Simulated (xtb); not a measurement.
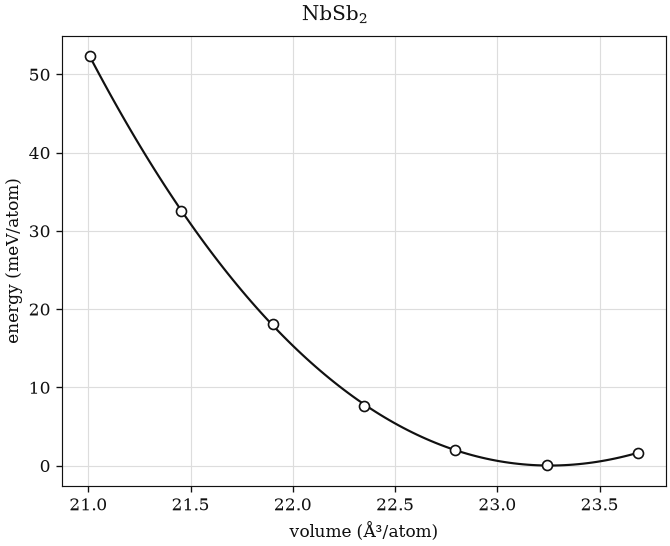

The plot gives the computed energy against volume for NbSb₂, space group C2/m (No. 12).

The given structure:
```
CELL_PARAMETERS angstrom
5.11950 -1.81595 0.00000
5.11950 1.81595 0.00000
-4.17531 0.00000 7.21149
ATOMIC_POSITIONS crystal
Sb 0.40400 0.40400 0.60700
Sb 0.59600 0.59600 0.39300
Sb 0.85800 0.85800 0.97300
Sb 0.14200 0.14200 0.02700
Nb 0.15700 0.15700 0.69600
Nb 0.84300 0.84300 0.30400
```

Method: interatomic potential or force field; energies at scaled volumes of the given cell, shape and fractions fixed, counted from the fit's minimum, third-order Birch-Murnaghan fit (xtb 6.7.1).

| setting | value |
| --- | --- |
| method | GFN-FF |
| potentials | GFN FF |

Give the fitted equation-of-state parameters.

Answer. A third-order Birch–Murnaghan fit gives V0 = 23.26 Å³/atom, B0 = 67 GPa and B′ = 3.2.

Limits of the calculation: periodic GFN-FF energy per atom depends on the supercell; shape and atomic fractions are frozen while scaling, which makes layered, chain and framework solids too stiff.

Cost: the xtb run behind this took 0.37 s of wall time on one thread of Arm Neoverse N1. The command was `xtb POSCAR --gfnff --grad`. The host was shared with other jobs, which can slow a run.
